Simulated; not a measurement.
# The refractive index n and extinction coefficient k of CdS

Hawleyite (CdS), space group F4̄3m (No. 216), with a = 5.833 Å. The program computed the response with PBE, from independent transitions between the bands, on a mesh of 10 × 10 × 10 k-points, with Gaussian lines of 0.17 eV full width. The curves follow from the dielectric function.

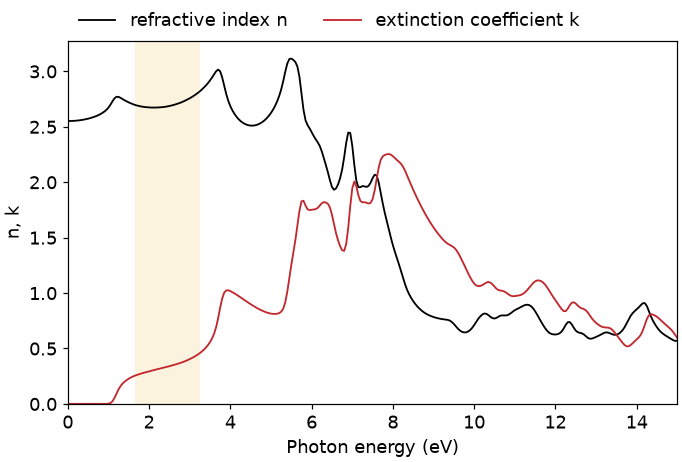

k, which sets how fast the wave dies away, is largest at 7.9 eV (2.25). Visible light is shaded.

Small bumps, above all near the onset, can be left over from the k-mesh. The attraction between electron and hole is left out; it would move strength to lower energies. Local fields are left out too. Since PBE tends to underestimate gaps, a measured spectrum probably starts at higher energy, and what the run absorbs below the true gap is an error of the functional.

Cost of the run (SCF and optical response, PBE, CdS, 2 atoms, k-mesh 7×7×7, cutoff 420 eV, dense mesh 10×10×10): 7.5 s of wall time on 4 threads of Arm Neoverse V2, shared host.
